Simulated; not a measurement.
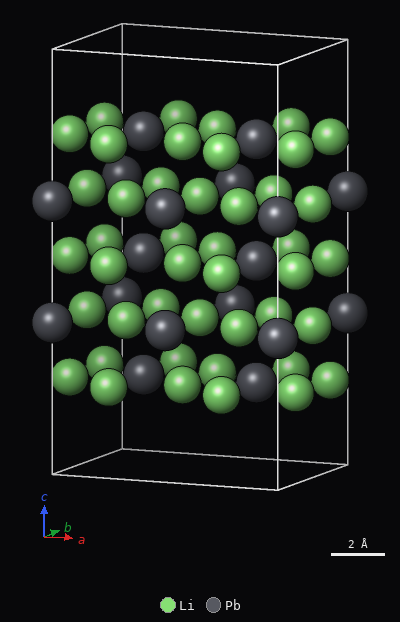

**Figure 1.** The structure (spheres-only view of the 2 × 1 repeat of the cell, with the vacuum cut short, seen slightly off an axis).

## Single-point calculation, with input and output: Li$_{3}$Pb

- system: Li$_{3}$Pb (slab, 20 atoms in the cell)
- method: DFT PBEsol, scalar-relativistic, plane waves, PAW, no spin polarisation

The structure derives from an entry of the Crystallography Open Database. It belongs to a series of runs on one base structure; here: preconditioner: none. Figures and captions count atoms from 1; the log counts them from 0 in places.

The input
```yaml
crystal:
  lattice:
    - [4.6781213806, 0.0, 0.0]
    - [0.0, 6.6158627029, 0.0]
    - [0.0, 0.0, 24.3562427612]
  atoms:
    - { symbol: Li, position: [0.5, 0.0, 0.3079292678] }
    - { symbol: Li, position: [0.0, 0.75, 0.3079292678] }
    - { symbol: Li, position: [0.0, 0.25, 0.3079292678] }
    - { symbol: Pb, position: [0.5, 0.5, 0.3079292678] }
    - { symbol: Li, position: [0.0, 0.5, 0.4039646339] }
    - { symbol: Li, position: [0.5, 0.25, 0.4039646339] }
    - { symbol: Li, position: [0.5, 0.75, 0.4039646339] }
    - { symbol: Pb, position: [0.0, 0.0, 0.4039646339] }
    - { symbol: Li, position: [0.5, 0.0, 0.5] }
    - { symbol: Li, position: [0.0, 0.75, 0.5] }
    - { symbol: Li, position: [0.0, 0.25, 0.5] }
    - { symbol: Pb, position: [0.5, 0.5, 0.5] }
    - { symbol: Li, position: [0.0, 0.5, 0.5960353661] }
    - { symbol: Li, position: [0.5, 0.25, 0.5960353661] }
    - { symbol: Li, position: [0.5, 0.75, 0.5960353661] }
    - { symbol: Pb, position: [0.0, 0.0, 0.5960353661] }
    - { symbol: Li, position: [0.5, 0.0, 0.6920707322] }
    - { symbol: Li, position: [0.0, 0.75, 0.6920707322] }
    - { symbol: Li, position: [0.0, 0.25, 0.6920707322] }
    - { symbol: Pb, position: [0.5, 0.5, 0.6920707322] }
basis:
  ecutwfc: 420
kpoints:
  mp_grid: { grid: [8, 5, 1] }
hamiltonian:
  xc: pbesol
scf:
  occupations: { method: gaussian, width: 0.1 }
  mixing: { preconditioner: none, beta: 0.7 }
  max_iter: 63
output:
  forces: true
  stress: true
  eigenvalues: true
efield:
  axis: 3
  dipole_correction: true
  ramp_width: 0.04
```

Launched with:
```bash
dft run input.yaml --threads 4 --pin off --max-ram 10240MiB --backend cpu --events-out ev --progress --plain --runs-dir out
```

The program's output
```
Engine: dft, x86_64-unknown-linux-gnu
Pseudopotentials: kind: paw
Pseudopotential: Li, paw, valence charge 3, recommended cutoff 420 eV (normal), Li.paw
Pseudopotential: Pb, paw, valence charge 14, recommended cutoff 420 eV (normal), Pb.paw
Functional definition: PBEsol
  exchange = pbesol_x
  correlation = pbesol_c
Crystal: 20 atoms, lattice volume = 753.821 Å³
Basis set: ecut = 420 eV, 14717 PW (Γ), exchange–correlation on 64×90×360 points (8 copies of the dense FFT grid, shifted against one another)
Bands: 78, of which v1, the nominal top of the filled ones, is band 58 counted from 1 (57 counted from 0)
Symmetry: 4 space group operations
k-points: 15 of 40
Non-local potential: Li, projectors of the file, l = 0: 3, l = 1: 2, l = 2: 1
Non-local potential: Pb, projectors of the file, l = 0: 2, l = 1: 2, l = 2: 2, l = 3: 2
PAW form: soft (Blöchl's): semilocal exchange-correlation on the pseudo side does not see the compensation charge
PAW frozen core: Pb, regenerated for the run's functional, and the local potential with it (the file was generated under x = pbe(κ = 0.804, μ = 0.2195149727645171), c = pbe(β = 0.06672455060314922))
PAW one-centre angular grid: Li, 110 points (default); XC on 64 Gauss nodes
PAW one-centre angular grid: Pb, 590 points (default); XC on 64 Gauss nodes
Initial density: superposition of atomic densities (neutral atoms: chi_scale 0, normalization atom), corrected by the library's trained network
Initial wavefunctions: pseudopotential atomic-orbital guess
Functional: x = pbesol(κ = 0.804, μ = 0.12345679012345678), c = pbesol(β = 0.046)
SCF iter   1: F=—  HF=-61823.793792 eV  |F-HF|=—  |Δ(HF+E_count)|=         —  Δρ=1.92e-3  dr2=8.42e-2  ethr=1.77e-3  p=0.000 e·Å  D=9.83e-14 V/Å  ΔV_dip=-0.00 eV  dr2_dipole=6.94e-8  V_vac-E_F(+/−)=3.96/3.96 eV  ⟨swp⟩=12.1  Hψ=7026  notcnv=0  defer=22
efield: sawtooth ramp at fractional position 0.9800 (placed from the atoms, in the widest stretch of the axis that holds none; the zero of the levels goes with the place), width 0.0400; the density the first Hamiltonian is built on has a dipole p = 0.000 e·Å; the dipole correction subtracts the counter field D = 9.83e-14 V/Å, which shifts the + side's vacuum level by -0.00 eV against the − side's; the planar-averaged density in the ramp window peaks in size at 6.4e-6 e/Å³
SCF iter   2: F=—  HF=-61823.927562 eV  |F-HF|=—  |Δ(HF+E_count)|=   1.34e-1  Δρ=3.43e-3  dr2=2.02e0  ethr=7.32e-5  p=-0.001 e·Å  D=-1.28e-4 V/Å  ΔV_dip=0.00 eV  dr2_dipole=2.31e-4  V_vac-E_F(+/−)=4.15/4.15 eV  ⟨swp⟩=3.7  Hψ=2753  notcnv=0  defer=191  κ⁻¹=1.0e0(r=1)
SCF iter   3: F=—  HF=-61823.800385 eV  |F-HF|=—  |Δ(HF+E_count)|=   1.27e-1  Δρ=1.18e-3  dr2=2.88e-1  ethr=7.32e-5  p=0.004 e·Å  D=8.62e-4 V/Å  ΔV_dip=-0.02 eV  dr2_dipole=6.07e-3  V_vac-E_F(+/−)=3.82/3.84 eV  ⟨swp⟩=2.7  Hψ=1847  notcnv=0  defer=186  κ⁻¹=2.0e-2(r=2)
SCF iter   4: F=—  HF=-61823.812997 eV  |F-HF|=—  |Δ(HF+E_count)|=   1.26e-2  Δρ=1.67e-3  dr2=1.33e0  ethr=7.32e-5  p=-0.045 e·Å  D=-1.08e-2 V/Å  ΔV_dip=0.26 eV  dr2_dipole=1.03e0  V_vac-E_F(+/−)=4.10/3.84 eV  ⟨swp⟩=2.0  Hψ=1403  notcnv=0  defer=84  κ⁻¹=1.5e-2(r=3)
SCF iter   5: F=—  HF=-61823.778572 eV  |F-HF|=—  |Δ(HF+E_count)|=   3.44e-2  Δρ=4.46e-4  dr2=3.65e-2  ethr=7.32e-5  p=0.007 e·Å  D=1.60e-3 V/Å  ΔV_dip=-0.04 eV  dr2_dipole=2.36e-2  V_vac-E_F(+/−)=3.96/4.00 eV  ⟨swp⟩=2.0  Hψ=1063  notcnv=0  defer=84  κ⁻¹=7.6e-4(r=4)
SCF iter   6: F=—  HF=-61823.776888 eV  |F-HF|=—  |Δ(HF+E_count)|=   1.68e-3  Δρ=1.55e-4  dr2=8.07e-4  ethr=3.17e-5  p=0.000 e·Å  D=2.60e-5 V/Å  ΔV_dip=-0.00 eV  dr2_dipole=2.08e-7  V_vac-E_F(+/−)=3.96/3.96 eV  ⟨swp⟩=1.3  Hψ=1014  notcnv=0  defer=82  κ⁻¹=1.5e-4(r=5)
SCF iter   7: F=—  HF=-61823.776905 eV  |F-HF|=—  |Δ(HF+E_count)|=   1.64e-5  Δρ=8.42e-5  dr2=3.23e-4  ethr=7.02e-7  p=-0.000 e·Å  D=-1.96e-5 V/Å  ΔV_dip=0.00 eV  dr2_dipole=1.07e-6  V_vac-E_F(+/−)=3.95/3.95 eV  ⟨swp⟩=2.0  Hψ=1239  notcnv=0  defer=82  κ⁻¹=5.0e-5(r=6)
SCF iter   8: F=—  HF=-61823.776870 eV  |F-HF|=—  |Δ(HF+E_count)|=   3.48e-5  Δρ=2.53e-5  dr2=2.08e-5  ethr=2.81e-7  p=0.000 e·Å  D=3.66e-5 V/Å  ΔV_dip=-0.00 eV  dr2_dipole=5.07e-8  V_vac-E_F(+/−)=3.96/3.96 eV  ⟨swp⟩=2.0  Hψ=1218  notcnv=0  defer=82  κ⁻¹=6.2e-6(r=7)
SCF iter   9: F=—  HF=-61823.777019 eV  |F-HF|=—  |Δ(HF+E_count)|=   1.49e-4  Δρ=1.64e-5  dr2=2.00e-5  ethr=1.81e-8  p=-0.000 e·Å  D=-7.92e-5 V/Å  ΔV_dip=0.00 eV  dr2_dipole=5.71e-7  V_vac-E_F(+/−)=3.96/3.95 eV  ⟨swp⟩=2.0  Hψ=1589  notcnv=0  defer=116  κ⁻¹=2.9e-6(r=8)
SCF iter  10: F=—  HF=-61823.777017 eV  |F-HF|=—  |Δ(HF+E_count)|=   1.86e-6  Δρ=8.25e-6  dr2=5.51e-6  ethr=1.74e-8  p=0.000 e·Å  D=4.54e-5 V/Å  ΔV_dip=-0.00 eV  dr2_dipole=1.04e-7  V_vac-E_F(+/−)=3.96/3.96 eV  ⟨swp⟩=2.0  Hψ=1168  notcnv=0  defer=116  κ⁻¹=9.5e-7(r=8)
SCF iter  11: F=—  HF=-61823.777016 eV  |F-HF|=—  |Δ(HF+E_count)|=   6.82e-7  Δρ=2.38e-6  dr2=2.67e-7  ethr=4.79e-9  p=-0.000 e·Å  D=-7.95e-6 V/Å  ΔV_dip=0.00 eV  dr2_dipole=3.30e-9  V_vac-E_F(+/−)=3.96/3.96 eV  ⟨swp⟩=2.0  Hψ=1173  notcnv=0  defer=116  κ⁻¹=9.9e-8(r=8)
SCF iter  12: F=-61823.777016 eV  HF=-61823.777016 eV  |F-HF|=3.11e-9  |Δ(HF+E_count)|=   4.66e-9  Δρ=8.42e-7  dr2=1.00e-8  ethr=8.70e-11  p=0.000 e·Å  D=9.76e-7 V/Å  ΔV_dip=-0.00 eV  dr2_dipole=3.20e-14  V_vac-E_F(+/−)=3.96/3.96 eV  ⟨swp⟩=18.0  Hψ=6259  notcnv=0
SCF 1 converged in 12 iterations: F = -61823.777016 eV  dr2 = 1.00e-8
  greatest PAW one-centre occupation: 1.000 electrons in one spin orbital (limit 2), on the Li atom at site 14 (counted from 0), in its partial waves of l = 0
```

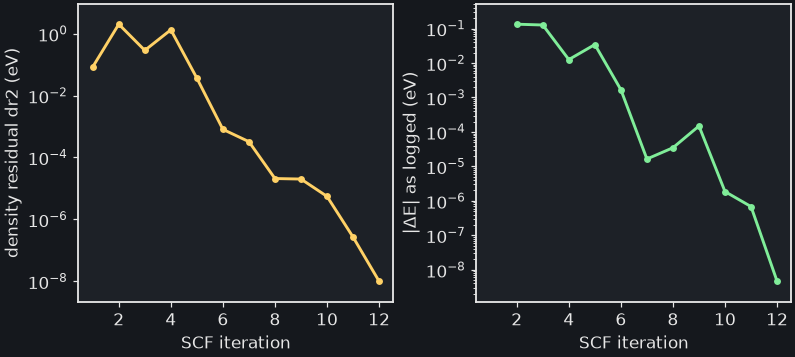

**Figure 2.** Convergence of the self-consistent field: density residual dr2 and size of the energy change against the SCF iteration. The residual falls unevenly and jumps up by a factor of two or more 2 times on the way down.

```
SCF converged after 12 iterations
Stability not checked: this state was not tested for a lower state beside it, because the mixer in use, unlike msr1, does not test its closes by its own steps (another_mixer; see scf.mixing.algorithm and scf.lower_state_search)
Free energy (F): -61823.777016 eV
Harris-Foulkes:  -61823.777016 eV  (|F-HF|=3.11e-9)
Internal energy: -61823.736042 eV  (E = F + TS)
E sigma→0 (E₀):  -61823.756529 eV
Entropy (-TS):   -0.040975 eV (-2.049 meV/atom)
Fermi energy:    0.705715 eV
Dipole field:    D = 0.000001 V/Å  (p = 0.000005 e·Å, saw-weighted, corrected)
Work function:   Φ+ = 3.9565 eV   Φ− = 3.9566 eV
Levels:          The Fermi level and band energies are counted from a zero that moves with the ramp; work functions are not
--- Per-component energies (eV) ---
  E_band       = -2210.593969
  E_kinetic    = 1785.178798
  E_local      = -51556.327683  (includes V_loc(G=0)·N_el)
  E_nonlocal   = 1259.537314
  E_hartree    = 24522.493593
  E_xc         = -1247.204126
  E_vxc        = -862.540399  (∫ρ·V_xc dr)
  E_paw        = -51589.162008  (= ΣΔE_a)
  E_vpaw       = -1881.439264  (= ΣTr[D̂ρ^β])
  E_aug_tail   = 0.000506  (compensation charges beyond the density's cutoff)
  E_efield     = 0.000000  (sawtooth field / dipole correction)
  E_vefield    = 0.000000  (∫n·V_field dr)
  E_ewald      = 15001.436981
  E_core_change = 0.310583  (= ΣΔE_core)
  E_smearing   = -0.040975  (= −TS)
  E_closure    = 0.000000  (closes the sum)
  Σ components = -61823.777016   (vs F -61823.777016, Δ=0.00e0)
--- Forces (eV/Å), atoms counted from 1 ---
  atom   1  Li     0.00000000     0.00000000     0.23958138
  atom   2  Li     0.00000000    -0.28792099    -0.02930840
  atom   3  Li     0.00000000     0.28792099    -0.02930840
  atom   4  Pb     0.00000000     0.00000000     0.08295034
  atom   5  Li     0.00000000     0.00000000    -0.00732895
  atom   6  Li     0.00000000    -0.05720702     0.00132916
  atom   7  Li     0.00000000     0.05720702     0.00132916
  atom   8  Pb     0.00000000     0.00000000    -0.20963666
  atom   9  Li     0.00000000     0.00000000     0.00000592
  atom  10  Li     0.00000000     0.01249010     0.00000210
  atom  11  Li     0.00000000    -0.01249010     0.00000210
  atom  12  Pb     0.00000000     0.00000000    -0.00001072
  atom  13  Li     0.00000000     0.00000000     0.00732222
  atom  14  Li     0.00000000    -0.05723019    -0.00133631
  atom  15  Li     0.00000000     0.05723019    -0.00133631
  atom  16  Pb     0.00000000     0.00000000     0.20962899
  atom  17  Li     0.00000000     0.00000000    -0.23958036
  atom  18  Li     0.00000000    -0.28791070     0.02931508
  atom  19  Li     0.00000000     0.28791070     0.02931508
  atom  20  Pb     0.00000000     0.00000000    -0.08292412
  max |Σ_I F_I| component: 1.13e-5 eV/Å
--- Stress (GPa, compression-positive) ---
        0.181093       0.000000       0.000000
        0.000000      -0.366028       0.000000
        0.000000       0.000000      -0.311786
  P = ⅓ Tr σ = -0.1656 GPa (-1.656 kbar)
--- Band table (eV; the first three rows and the last of 15) ---
  k-point 0: bands = ["-45.5781", "-45.5781", "-45.1440", "-45.0477", "-45.0477", "-45.0449", "-45.0449", "-44.9297", "-44.9295", "-44.6284", "-44.6258", "-44.5422", "-44.5422", "-44.5396", "-44.5395", "-15.5500", "-15.5391", "-15.5207", "-15.5138", "-15.4965", "-15.4939", "-15.4912", "-15.4896", "-15.4889", "-15.4888", "-15.4867", "-15.4683", "-15.4644", "-15.4537", "-15.4502", "-15.4216", "-15.4213", "-15.3973", "-15.3973", "-15.3889", "-15.3888", "-15.3848", "-15.3848", "-15.3625", "-15.3624", "-8.0956", "-7.7590", "-7.3891", "-7.1323", "-7.1260", "-1.7999", "-1.5074", "-1.4709", "-1.3142", "-0.5880", "-0.5500", "-0.4448", "-0.3145", "0.1675", "0.3537", "0.4670", "1.0720", "1.5035", "1.6987", "1.9592", "2.1176", "2.4213", "2.8027", "3.0416", "3.5300", "3.8437", "3.9120", "4.2631", "4.4043", "4.4492", "4.4690", "4.5991", "4.8664", "4.9493", "4.9898", "5.0781", "5.1675", "5.4729"]
  k-point 1: bands = ["-45.5781", "-45.5781", "-45.1440", "-45.0474", "-45.0474", "-45.0452", "-45.0452", "-44.9297", "-44.9295", "-44.6281", "-44.6260", "-44.5420", "-44.5419", "-44.5399", "-44.5398", "-15.5500", "-15.5386", "-15.5200", "-15.5146", "-15.4974", "-15.4939", "-15.4901", "-15.4894", "-15.4889", "-15.4886", "-15.4878", "-15.4687", "-15.4644", "-15.4535", "-15.4505", "-15.4216", "-15.4213", "-15.3973", "-15.3973", "-15.3888", "-15.3888", "-15.3850", "-15.3850", "-15.3626", "-15.3625", "-8.0278", "-7.7129", "-7.4096", "-7.2175", "-7.1831", "-1.9263", "-1.8804", "-1.5334", "-0.9534", "-0.5783", "-0.3356", "-0.3013", "0.2002", "0.2192", "0.2973", "0.7356", "1.1449", "1.2191", "1.6210", "1.7648", "2.2901", "2.3614", "2.5824", "3.1174", "3.5713", "3.7602", "3.8005", "3.9313", "4.1960", "4.3047", "4.5957", "4.6877", "4.7504", "4.7556", "4.9257", "5.0790", "5.2327", "5.2905"]
  k-point 2: bands = ["-45.5781", "-45.5781", "-45.1440", "-45.0468", "-45.0468", "-45.0458", "-45.0458", "-44.9297", "-44.9295", "-44.6275", "-44.6267", "-44.5414", "-44.5413", "-44.5405", "-44.5404", "-15.5500", "-15.5377", "-15.5188", "-15.5159", "-15.4985", "-15.4939", "-15.4904", "-15.4895", "-15.4889", "-15.4886", "-15.4871", "-15.4692", "-15.4643", "-15.4532", "-15.4509", "-15.4216", "-15.4213", "-15.3973", "-15.3973", "-15.3887", "-15.3887", "-15.3852", "-15.3852", "-15.3627", "-15.3626", "-7.8384", "-7.6043", "-7.5792", "-7.3096", "-7.2951", "-2.2294", "-2.0241", "-1.4217", "-1.1414", "-0.3800", "0.1205", "0.2500", "0.5271", "0.6659", "0.7063", "0.7891", "1.1295", "1.1524", "1.2469", "1.3139", "2.0840", "2.1903", "2.9606", "3.3334", "3.5389", "3.5710", "3.6784", "3.7566", "3.9094", "3.9236", "3.9769", "4.4412", "4.5209", "4.5419", "4.6226", "5.0454", "5.1748", "5.2127"]
  k-point 14: bands = ["-45.5779", "-45.5779", "-45.1438", "-45.0468", "-45.0468", "-45.0459", "-45.0459", "-44.9294", "-44.9293", "-44.6275", "-44.6267", "-44.5414", "-44.5414", "-44.5406", "-44.5406", "-15.5397", "-15.5374", "-15.5214", "-15.5191", "-15.4936", "-15.4901", "-15.4898", "-15.4882", "-15.4838", "-15.4827", "-15.4732", "-15.4609", "-15.4606", "-15.4597", "-15.4563", "-15.4095", "-15.4092", "-15.3983", "-15.3983", "-15.3941", "-15.3941", "-15.3842", "-15.3842", "-15.3556", "-15.3556", "-7.4287", "-7.4071", "-7.2832", "-7.0657", "-7.0249", "-2.3017", "-2.2625", "-1.8685", "-1.7381", "-1.3523", "-0.9739", "-0.8747", "-0.8596", "-0.3055", "-0.0213", "0.0105", "0.4095", "0.6877", "0.7602", "1.3921", "1.9166", "2.6367", "3.3667", "3.4126", "3.4399", "3.5417", "3.6430", "3.6836", "3.8192", "4.3224", "4.3901", "4.8073", "5.0478", "5.0656", "5.0975", "5.6486", "5.6952", "6.0178"]
```

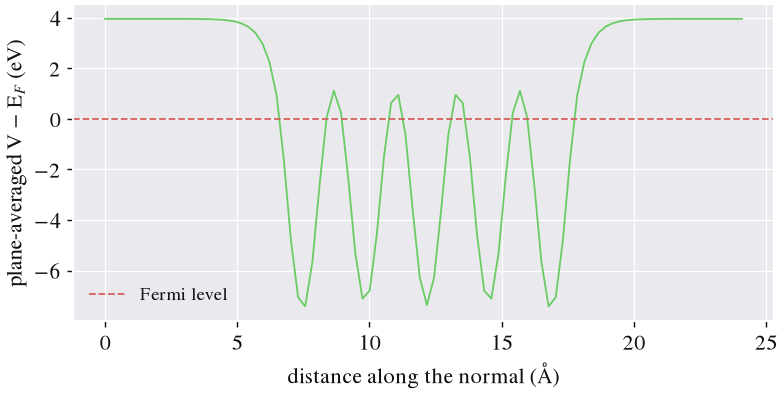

**Figure 3.** Plane average of the electrostatic potential energy of an electron across the cell, from the Fermi level. The vacuum level lies 3.96 eV above the Fermi level.

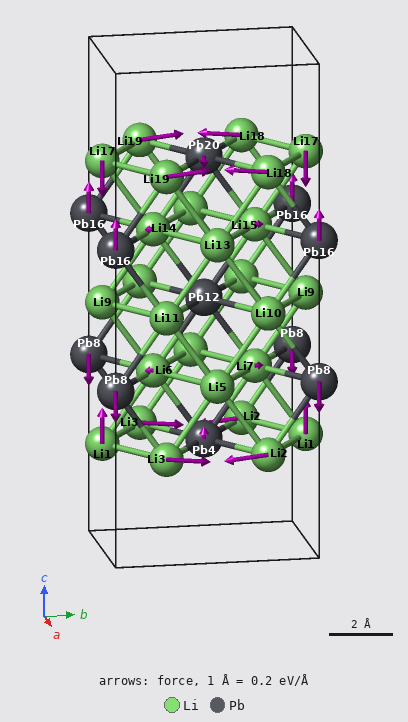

**Figure 4.** Forces on the atoms as pink arrows (ball-and-stick view of the cell of the calculation, with the vacuum cut short, seen slightly off an axis; atoms are numbered from 1 in the order of the input); the smallest are left out. The largest act on Li2, Li3, Li18, Li19 (0.29 eV/Å); Li1, Li17 (0.24 eV/Å); Pb8, Pb16 (0.21 eV/Å). The geometry is not a stationary point of this energy.

Results in brief

```csv
quantity,value
outcome,converged
electrons treated,115
free energy,−61823.7770 eV
"work function, top face",3.96 eV
"work function, bottom face",3.96 eV
Fermi energy,0.706 eV
gap on the k-point mesh,none (metallic)
work function (upper face),3.96 eV
largest force (length of the vector),0.289 eV/Å
hardware,"4 threads of Intel Xeon (Sapphire Rapids), 16 GiB of memory available, shared host"
wall time,17 s (CPU time 68 s)
peak memory,1.8 GiB
```

Spin–orbit coupling is left out, which matters for Pb.
